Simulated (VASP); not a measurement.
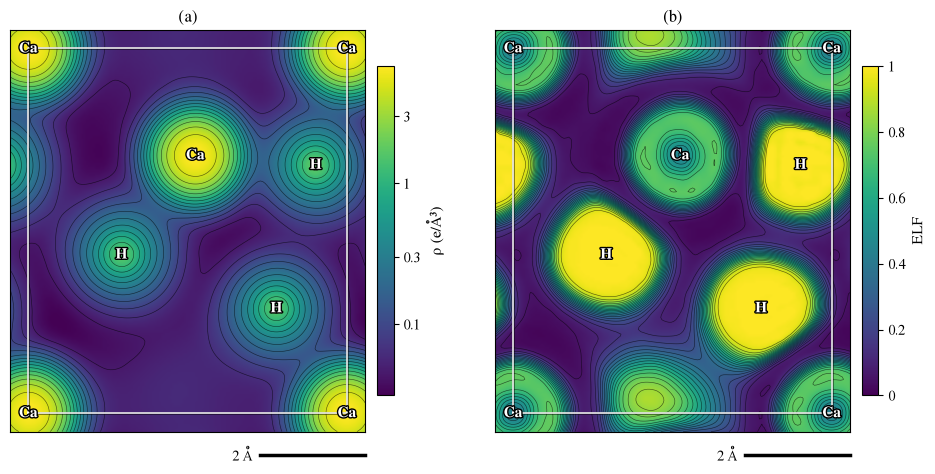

Figure 1: Ca8H15 (cell with a defect). (a) valence pseudo-density; (b) ELF on the (010) plane of the calculation cell.

Computed pressure about −3 GPa in this cell.

Level of theory: VASP Kohn-Sham DFT of a periodic cell, PBE, VASP PAW PBE potentials, recommended in VASP.

Core electrons are frozen (PAW), and the valence fields are smoothed inside the atomic spheres.

```
CELL_PARAMETERS angstrom
6.06264 0.00000 0.00000
0.00000 7.31668 0.00000
0.00000 0.00000 6.94010
ATOMIC_POSITIONS crystal
Ca 0.23525 0.12531 0.38882
Ca 0.24148 0.37532 0.89129
Ca 0.75941 0.12526 0.09546
Ca 0.74418 0.38099 0.61267
Ca 0.26654 0.62531 0.39194
Ca 0.24143 0.87523 0.89124
Ca 0.76851 0.62525 0.11405
Ca 0.74414 0.86967 0.61267
H 0.13743 0.12526 0.06933
H 0.36134 0.36783 0.57057
H 0.01375 0.12530 0.67609
H 0.85985 0.37886 0.92767
H 0.47629 0.36623 0.17730
H 0.52758 0.12524 0.82329
H 0.97602 0.38290 0.32907
H 0.14948 0.62530 0.07199
H 0.36130 0.88277 0.57056
H 0.64342 0.62530 0.42804
H 0.85987 0.87165 0.92766
H 0.02925 0.62529 0.67535
H 0.47617 0.88425 0.17729
H 0.52777 0.62527 0.82679
H 0.97590 0.86773 0.32910
```

> Read the bonding off the picture.

Atoms in the plane: Ca and H. Ca–H (2.30 Å): the density is about 0.2 e/Å³ at the midpoint; the ELF climbs to about 1 towards the hydrogen. Ca–H (2.30 Å): ρ is about 0.2 e/Å³ halfway; the ELF climbs to about 1 towards the hydrogen. Ca–H (2.40 Å): ρ at the midpoint is about 0.16 e/Å³; the ELF climbs to about 1 towards the hydrogen. Between the atoms the lowest density in this plane is 0.03 e/Å³. The ELF has a maximum of about 0.90 in the space between the atoms, 2.3 Å from four Ca atoms, on no atom or two-centre bond. The features right at Ca lie inside the PAW spheres, where the map follows smoothed inner orbitals and isn't to be read closely.

Time and hardware: the PBE single point behind this (23 atoms in its input) needed 6.5 min (wall time) on one MPI rank of Intel Xeon Platinum 8259CL (Skylake/Cascade Lake). Command: `mpirun -np 1 vasp_std > vasp.out`. The host was shared with other jobs.
